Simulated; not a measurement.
# Phonon branches of Mg

Magnesium (Mg), hexagonal, space group P6₃/mmc (No. 194), a = 3.191 Å and c = 5.101 Å. The plot shows phonons computed with PBEsol from force constants that density-functional perturbation theory gave on 3 × 3 × 2 wavevectors, at the computed lattice constants.

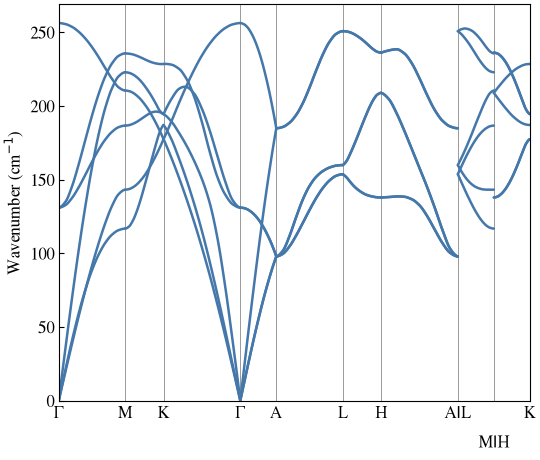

## Exercises

1. What is the highest frequency on the path, in cm⁻¹ and in meV?
2. What do the slopes of the acoustic branches at Γ tell?
3. How many atoms does the primitive cell hold, judging by the number of branches?
4. Which of the acoustic branches coincide along a line from Γ?

## Answers

1. 256 cm⁻¹, which is 31.8 meV.
2. Next to Γ, towards M, the slopes of the three acoustic branches are 3.2, 3.5 and 5.8 km/s; these are the speeds of sound in that direction.
3. Two: there are 6 branches, three for each atom.
4. Along Γ–A, for example, the two lowest branches coincide: they are the transverse acoustic pair, which reaches 97.9 cm⁻¹ at A.

Cost of the run (DFPT phonons, PBEsol, Mg, 2 atoms, k-mesh 15×15×8, cutoff 420 eV, q-mesh 3×3×2): 74 s of wall time on 4 threads of Arm Neoverse V1, shared host.
